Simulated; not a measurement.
**Re: a two-dimensional strain map**

The task, for Re: map the energy over biaxial and axial strain.

Method: DFT r2SCAN, scalar-relativistic, plane waves, PAW.

## 1. The system as given

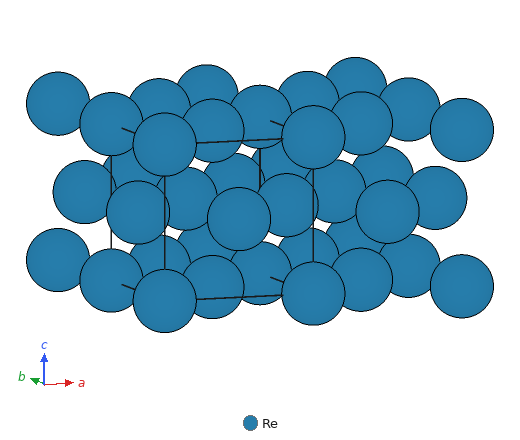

Start, viewed slightly off an axis; rhenium blue. 2×2×1 cells are drawn. Atoms on the faces are drawn again on the opposite ones. The cell drawn here is the conventional one.

As a file:

```cif
data_structure
_symmetry_space_group_name_H-M 'Fm-3m'
_symmetry_Int_Tables_number 225
_cell_length_a 3.9500
_cell_length_b 3.9500
_cell_length_c 3.9500
_cell_angle_alpha 90.000
_cell_angle_beta 90.000
_cell_angle_gamma 90.000
_cell_volume 61.63
loop_
_atom_site_label
_atom_site_type_symbol
_atom_site_symmetry_multiplicity
_atom_site_Wyckoff_symbol
_atom_site_fract_x
_atom_site_fract_y
_atom_site_fract_z
_atom_site_occupancy
Re1 Re 4 a 0.00000 0.00000 0.00000 1
```

No relaxation comes first: the listed cell is the starting point.

## 2. The reference cell

Reference values: F = -10880.7236 eV; pressure -15.39 GPa; largest force 0.000 eV/Å; gap on the mesh none (metal). It was computed beforehand with the settings of the runs below.

## 3. Setting up a two-dimensional strain map

The cell is strained by p along both x and y and by q along z, with fractional coordinates fixed.

## 4. Point p = -0.050, q = -0.050

input.yaml

```yaml
crystal:
  lattice:
    - [0.0, 1.87625, 1.87625]
    - [1.87625, 0.0, 1.87625]
    - [1.87625, 1.87625, 0.0]
  atoms:
    - { symbol: Re, position: [0.0, 0.0, 0.0] }
basis:
  ecutwfc: 500
kpoints:
  mp_grid: { grid: [20, 20, 20] }
hamiltonian:
  xc: r2scan
scf:
  occupations: { method: gaussian, width: 0.15 }
output:
  forces: true
  stress: true
  eigenvalues: true
  write_density: true
  write_potential: true
  elf: true
  volumetric_format: npy
```

On the command line:

```console
dft run input.yaml --threads 1 --pin off --max-ram 2560MiB --backend cpu --events-out ev --progress --plain --runs-dir out
```

Standard output, cut to the lines that bear on the results:

```text
Warning: RAYON_NUM_THREADS=1 ignored (pool sized by the plan → 1); use --threads N
[...]
Pseudopotentials: kind: paw
Pseudopotential: Re, paw, valence charge 15, recommended cutoff 500 eV (meta_gga), Re.paw
Functional definition: r2SCAN
[...]
Crystal: 1 atoms, lattice volume = 13.210 Å³
Basis set: ecut = 500 eV, 331 PW (Γ), exchange–correlation on 80×80×80 points (64 copies of the dense FFT grid, shifted against one another)
Bands: 12, of which v1, the nominal top of the filled ones, is band 8 counted from 1 (7 counted from 0)
Symmetry: 48 space group operations
Space group: Fm-3m (ITA 225), of the structure as read, at distance tolerance 2.4e-5 Å
k-points: 256 of 8000
[...]
SCF converged after 6 iterations
Free energy (F): -10880.521369 eV
[...]
E sigma→0 (E₀):  -10880.517141 eV
Entropy (-TS):   -0.008456 eV (-8.456 meV/atom)
Fermi energy:    27.313846 eV
[...]
--- Forces (eV/Å), atoms counted from 1 ---
  atom   1  Re     0.00000000     0.00000000     0.00000000
[...]
--- Stress (GPa, compression-positive) ---
       54.057019      -0.000000       0.000000
       -0.000000      54.057019       0.000000
       -0.000000       0.000000      54.057019
  P = ⅓ Tr σ = 54.0570 GPa (540.570 kbar)
--- Band table (eV; the first three rows and the last of 256) ---
  k-point 0: bands = ["-54.7220", "-15.1231", "-15.1231", "-15.1231", "15.9064", "24.9253", "24.9253", "24.9253", "28.9035", "28.9035", "40.7190", "47.3320"]
[...]
```

Run time: 4.5 s. Hardware: 1 thread of Oxide Virtual Turin-like (Zen 5), shared host; peak memory 0.41 GiB.

The maps below are laid out on this run's own conventional cell (a, b, c = 3.752, 3.752, 3.752 Å).

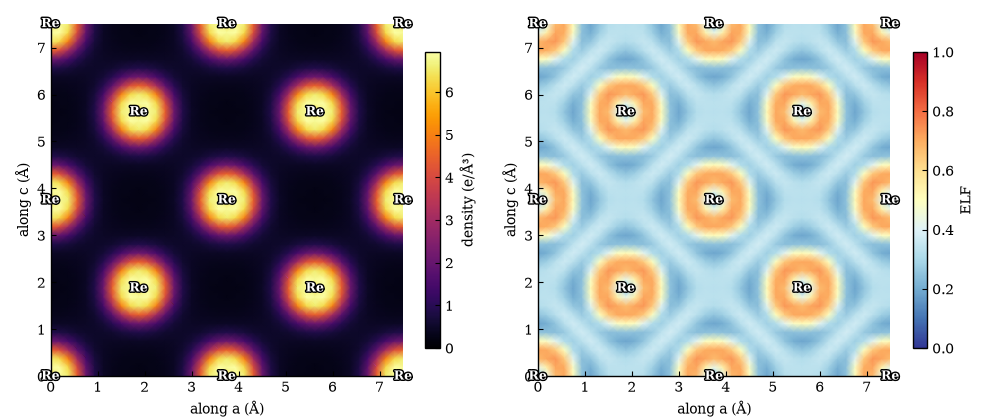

Density (left) and ELF (right) in a lattice plane of the grid's cell (edges 3.75 and 3.75 Å, at 0.000 of the third edge), which holds Re. Only atoms in the plane are labelled. Both are smooth fields of the valence electrons: close to the nuclei they are not physical.

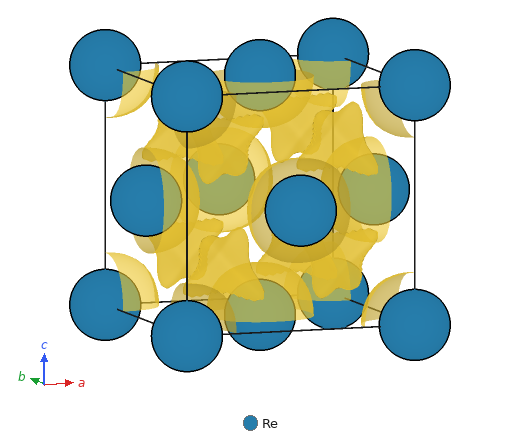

Surface of ELF = 0.41, drawn in one cell.

The highest ELF values outside the cores: 0.47 between the atoms, 1.6 Å from Re.

## 5. At p = -0.050, q = 0.000

input.yaml

```yaml
crystal:
  lattice:
    - [0.0, 1.87625, 1.975]
    - [1.87625, 0.0, 1.975]
    - [1.87625, 1.87625, 0.0]
  atoms:
    - { symbol: Re, position: [0.0, 0.0, 0.0] }
basis:
  ecutwfc: 500
kpoints:
  mp_grid: { grid: [20, 20, 20] }
hamiltonian:
  xc: r2scan
scf:
  occupations: { method: gaussian, width: 0.15 }
output:
  forces: true
  stress: true
  eigenvalues: true
```

On the command line:

```console
dft run input.yaml --threads 1 --pin off --max-ram 2560MiB --backend cpu --events-out ev --progress --plain --runs-dir out
```

Standard output, cut to the lines that bear on the results:

```text
[...]
SCF converged after 6 iterations
Free energy (F): -10880.664489 eV
[...]
E sigma→0 (E₀):  -10880.660226 eV
Entropy (-TS):   -0.008525 eV (-8.525 meV/atom)
Fermi energy:    25.766217 eV
[...]
--- Forces (eV/Å), atoms counted from 1 ---
  atom   1  Re     0.00000000     0.00000000     0.00000000
[...]
--- Stress (GPa, compression-positive) ---
       32.703476       0.000000       0.000000
        0.000000      32.703476       0.000000
        0.000000       0.000000      13.805861
  P = ⅓ Tr σ = 26.4043 GPa (264.043 kbar)
--- Band table (eV; the first three rows and the last of 641) ---
  k-point 0: bands = ["-56.2837", "-16.8208", "-16.7757", "-16.7757", "14.6952", "22.9839", "23.8588", "23.8588", "26.6042", "27.8286", "39.2627", "44.2447"]
[...]
```

Wall time 9.8 s (1 thread of Oxide Virtual Turin-like (Zen 5), shared host); peak memory 0.47 GiB.

## 6. Point p = -0.050, q = 0.050

input.yaml: that of step 5 with these lines changed.

```diff
@@ -2,4 +2,4 @@
   lattice:
-    - [0.0, 1.87625, 1.975]
-    - [1.87625, 0.0, 1.975]
+    - [0.0, 1.87625, 2.07375]
+    - [1.87625, 0.0, 2.07375]
     - [1.87625, 1.87625, 0.0]
```

On the command line:

```console
dft run input.yaml --threads 1 --pin off --max-ram 2560MiB --backend cpu --events-out ev --progress --plain --runs-dir out
```

Standard output, cut to the lines that bear on the results:

```text
[...]
SCF converged after 6 iterations
Free energy (F): -10880.654705 eV
[...]
E sigma→0 (E₀):  -10880.649306 eV
Entropy (-TS):   -0.010797 eV (-10.797 meV/atom)
Fermi energy:    24.392218 eV
[...]
--- Forces (eV/Å), atoms counted from 1 ---
  atom   1  Re     0.00000000     0.00000000     0.00000000
[...]
--- Stress (GPa, compression-positive) ---
       16.383161       0.000000       0.000000
        0.000000      16.383161       0.000000
        0.000000       0.000000     -15.860150
  P = ⅓ Tr σ = 5.6354 GPa (56.354 kbar)
--- Band table (eV; the first three rows and the last of 641) ---
  k-point 0: bands = ["-57.7045", "-18.3621", "-18.2606", "-18.2606", "13.6197", "21.2569", "22.9198", "22.9198", "24.4968", "26.7947", "38.0118", "41.6526"]
[...]
```

Wall time 10 s (1 thread of Oxide Virtual Turin-like (Zen 5), shared host); peak memory 0.51 GiB.

## 7. At p = 0.000, q = -0.050

input.yaml: that of step 6 with these lines changed.

```diff
@@ -2,5 +2,5 @@
   lattice:
-    - [0.0, 1.87625, 2.07375]
-    - [1.87625, 0.0, 2.07375]
-    - [1.87625, 1.87625, 0.0]
+    - [0.0, 1.975, 1.87625]
+    - [1.975, 0.0, 1.87625]
+    - [1.975, 1.975, 0.0]
   atoms:
```

On the command line:

```console
dft run input.yaml --threads 1 --pin off --max-ram 2560MiB --backend cpu --events-out ev --progress --plain --runs-dir out
```

Standard output, cut to the lines that bear on the results:

```text
[...]
SCF converged after 6 iterations
Free energy (F): -10880.732819 eV
[...]
E sigma→0 (E₀):  -10880.728358 eV
Entropy (-TS):   -0.008922 eV (-8.922 meV/atom)
Fermi energy:    24.282918 eV
[...]
--- Forces (eV/Å), atoms counted from 1 ---
  atom   1  Re     0.00000000     0.00000000     0.00000000
[...]
--- Stress (GPa, compression-positive) ---
       -1.249617       0.000000       0.000000
        0.000000      -1.249617       0.000000
        0.000000       0.000000      12.545250
  P = ⅓ Tr σ = 3.3487 GPa (33.487 kbar)
--- Band table (eV; the first three rows and the last of 641) ---
  k-point 0: bands = ["-57.7831", "-18.3865", "-18.3865", "-18.3695", "13.5590", "21.9795", "21.9795", "22.7648", "25.1121", "26.1441", "37.8108", "43.1563"]
[...]
```

Wall time 8.3 s (1 thread of Oxide Virtual Turin-like (Zen 5), shared host); peak memory 0.48 GiB.

## 8. p = 0.000, q = 0.050

input.yaml: that of step 7 with these lines changed.

```diff
@@ -2,4 +2,4 @@
   lattice:
-    - [0.0, 1.975, 1.87625]
-    - [1.975, 0.0, 1.87625]
+    - [0.0, 1.975, 2.07375]
+    - [1.975, 0.0, 2.07375]
     - [1.975, 1.975, 0.0]
```

On the command line:

```console
dft run input.yaml --threads 1 --pin off --max-ram 2560MiB --backend cpu --events-out ev --progress --plain --runs-dir out
```

Standard output, cut to the lines that bear on the results:

```text
[...]
SCF converged after 6 iterations
Free energy (F): -10880.595083 eV
[...]
E sigma→0 (E₀):  -10880.590200 eV
Entropy (-TS):   -0.009765 eV (-9.765 meV/atom)
Fermi energy:    21.586062 eV
[...]
--- Forces (eV/Å), atoms counted from 1 ---
  atom   1  Re     0.00000000     0.00000000     0.00000000
[...]
--- Stress (GPa, compression-positive) ---
      -24.683513       0.000000       0.000000
        0.000000     -24.683513       0.000000
        0.000000       0.000000     -37.233068
  P = ⅓ Tr σ = -28.8667 GPa (-288.667 kbar)
--- Band table (eV; the first three rows and the last of 641) ---
  k-point 0: bands = ["-60.5383", "-21.2947", "-21.2600", "-21.2600", "11.5434", "19.3294", "20.0371", "20.0371", "22.2742", "23.2113", "35.1171", "39.5591"]
[...]
```

It took 7.7 s on 1 thread of Oxide Virtual Turin-like (Zen 5), shared host; peak memory 0.53 GiB.

## 9. At p = 0.050, q = -0.050

input.yaml: that of step 8 with these lines changed.

```diff
@@ -2,5 +2,5 @@
   lattice:
-    - [0.0, 1.975, 2.07375]
-    - [1.975, 0.0, 2.07375]
-    - [1.975, 1.975, 0.0]
+    - [0.0, 2.07375, 1.87625]
+    - [2.07375, 0.0, 1.87625]
+    - [2.07375, 2.07375, 0.0]
   atoms:
```

On the command line:

```console
dft run input.yaml --threads 1 --pin off --max-ram 2560MiB --backend cpu --events-out ev --progress --plain --runs-dir out
```

Standard output, cut to the lines that bear on the results:

```text
[...]
SCF converged after 6 iterations
Free energy (F): -10880.556939 eV
[...]
E sigma→0 (E₀):  -10880.551668 eV
Entropy (-TS):   -0.010542 eV (-10.542 meV/atom)
Fermi energy:    21.689602 eV
[...]
--- Forces (eV/Å), atoms counted from 1 ---
  atom   1  Re     0.00000000     0.00000000    -0.00000000
[...]
--- Stress (GPa, compression-positive) ---
      -33.019478       0.000000       0.000000
        0.000000     -33.019478       0.000000
        0.000000       0.000000     -16.686203
  P = ⅓ Tr σ = -27.5751 GPa (-275.751 kbar)
--- Band table (eV; the first three rows and the last of 641) ---
  k-point 0: bands = ["-60.4671", "-21.1999", "-21.1999", "-21.1906", "11.5932", "19.4754", "19.4754", "20.8177", "21.8990", "23.5520", "35.3223", "39.5711"]
[...]
```

Run time: 7.3 s. Hardware: 1 thread of Oxide Virtual Turin-like (Zen 5), shared host; peak memory 0.53 GiB.

## 10. At p = 0.050, q = 0.000

input.yaml: that of step 9 with these lines changed.

```diff
@@ -2,4 +2,4 @@
   lattice:
-    - [0.0, 2.07375, 1.87625]
-    - [2.07375, 0.0, 1.87625]
+    - [0.0, 2.07375, 1.975]
+    - [2.07375, 0.0, 1.975]
     - [2.07375, 2.07375, 0.0]
```

On the command line:

```console
dft run input.yaml --threads 1 --pin off --max-ram 2560MiB --backend cpu --events-out ev --progress --plain --runs-dir out
```

Standard output, cut to the lines that bear on the results:

```text
Warning: RAYON_NUM_THREADS=1 ignored (pool sized by the plan → 1); use --threads N
[...]
[... 3 set-up lines as earlier in the session ...]
[...]
Crystal: 1 atoms, lattice volume = 16.987 Å³
Basis set: ecut = 500 eV, 427 PW (Γ), exchange–correlation on 96×96×96 points (64 copies of the dense FFT grid, shifted against one another)
[...]
--- Forces (eV/Å), atoms counted from 1 ---
  atom   1  Re     0.00000000    -0.00000000    -0.00000000
[...]
--- Stress (GPa, compression-positive) ---
      -42.594144       0.000000      -0.000000
        0.000000     -42.594144      -0.000000
       -0.000000      -0.000000     -33.554373
  P = ⅓ Tr σ = -39.5809 GPa (-395.809 kbar)
--- Band table (eV; the first three rows and the last of 641) ---
  k-point 0: bands = ["-61.8062", "-22.5946", "-22.5946", "-22.5811", "10.6467", "18.4691", "18.4691", "19.1071", "21.0178", "21.8162", "33.8766", "38.5831"]
[...]
```

Wall time 12 s (1 thread of Oxide Virtual Turin-like (Zen 5), shared host); peak memory 0.52 GiB.

## 11. Point p = 0.050, q = 0.050

input.yaml: that of step 10 with these lines changed.

```diff
@@ -2,4 +2,4 @@
   lattice:
-    - [0.0, 2.07375, 1.975]
-    - [2.07375, 0.0, 1.975]
+    - [0.0, 2.07375, 2.07375]
+    - [2.07375, 0.0, 2.07375]
     - [2.07375, 2.07375, 0.0]
```

On the command line:

```console
dft run input.yaml --threads 1 --pin off --max-ram 2560MiB --backend cpu --events-out ev --progress --plain --runs-dir out
```

Standard output, cut to the lines that bear on the results:

```text
[...]
SCF converged after 6 iterations
Free energy (F): -10880.205797 eV
[...]
E sigma→0 (E₀):  -10880.200540 eV
Entropy (-TS):   -0.010514 eV (-10.514 meV/atom)
Fermi energy:    19.152454 eV
[...]
--- Forces (eV/Å), atoms counted from 1 ---
  atom   1  Re     0.00000000     0.00000000     0.00000000
[...]
--- Stress (GPa, compression-positive) ---
      -47.869490      -0.000000       0.000000
       -0.000000     -47.869490       0.000000
       -0.000000      -0.000000     -47.869490
  P = ⅓ Tr σ = -47.8695 GPa (-478.695 kbar)
--- Band table (eV; the first three rows and the last of 256) ---
  k-point 0: bands = ["-63.0212", "-23.8482", "-23.8482", "-23.8482", "9.8015", "17.5899", "17.5899", "17.5899", "20.1726", "20.1726", "32.6376", "37.6336"]
[...]
```

It took 3.6 s on 1 thread of Oxide Virtual Turin-like (Zen 5), shared host; peak memory 0.44 GiB.

(Part 1 of 3 ends here.)
